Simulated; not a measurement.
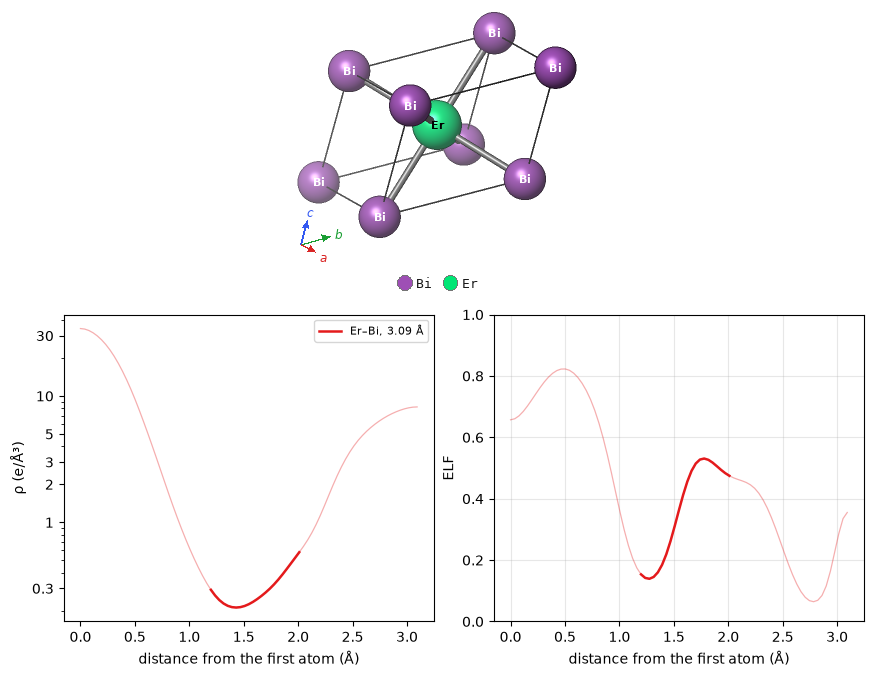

ErBi. Valence charge density (pseudo) and electron localisation function along straight lines between neighbouring atoms. Thin, pale parts lie inside the atomic spheres. The structure is drawn too.

Space group Fm-3m; computed pressure about 5 GPa in this cell; the SCF solution may not be the lowest one; no Hubbard U on the f states.

Level of theory: the program Kohn-Sham DFT of a periodic cell, PBE, spin-orbit coupling, built-in PAW.

The density is the valence pseudo-density of a PAW calculation; it isn't the true density close to the nuclei.

```
Bi Er
1.0
     0.00000    3.09300    3.09300
     3.09300    0.00000    3.09300
     3.09300    3.09300    0.00000
Bi Er
1 1
Cartesian
  0.0000 0.0000 0.0000
  3.0930 3.0930 3.0930
```

Question: What can be read from the curves?

Answer: Er–Bi (3.09 Å): ρ at the midpoint is about 0.22 e/Å³; the ELF peaks at about 0.55 in the valence shell of Bi, 1.3 Å from its nucleus, and drops to about 0.15 between the two atoms; no localised pair shows between them.

The PBE band structure with spin-orbit coupling behind this (2 atoms in its input) took 84 s of wall time on 2 threads of Arm Neoverse V2, with a peak memory of 0.73 GiB. The host was shared, and the program was a development build.
